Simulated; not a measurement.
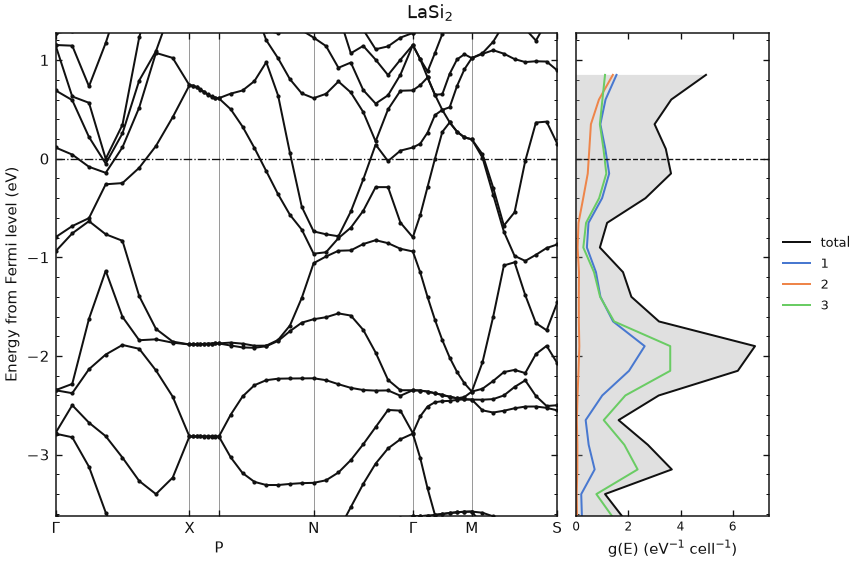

Band structure and density of states. Energies are counted from the Fermi level. The path runs straight from each named point to the next. The partial curves are projected on Löwdin-orthogonalised atomic shells.

Structure: LaSi$_{2}$, space group I4_1/amd (No. 141), 6 atoms in the cell, a database entry, rescaled; a = 4.28 Å, b = 4.28 Å, c = 7.51 Å, α = 73.44°, β = 73.44°, γ = 90.00°.

Computed with an electronic-structure code: DFT with PBE, PAW plane waves, no spin polarisation, 6×6×4 k mesh, cold smearing of 0.027 eV.

### The numbered curves are projections. Which is which? The candidates: La 4f, La 5d, Si 3p.

1 is La 5d; 2 is La 4f; 3 is Si 3p.

### Is there a gap at the Fermi level?

A metal: bands cross the Fermi level along this path.

Time and hardware: the run behind this (6 atoms in its input) took 63 s (wall time) on one thread (processor not recorded). The program was a development build.
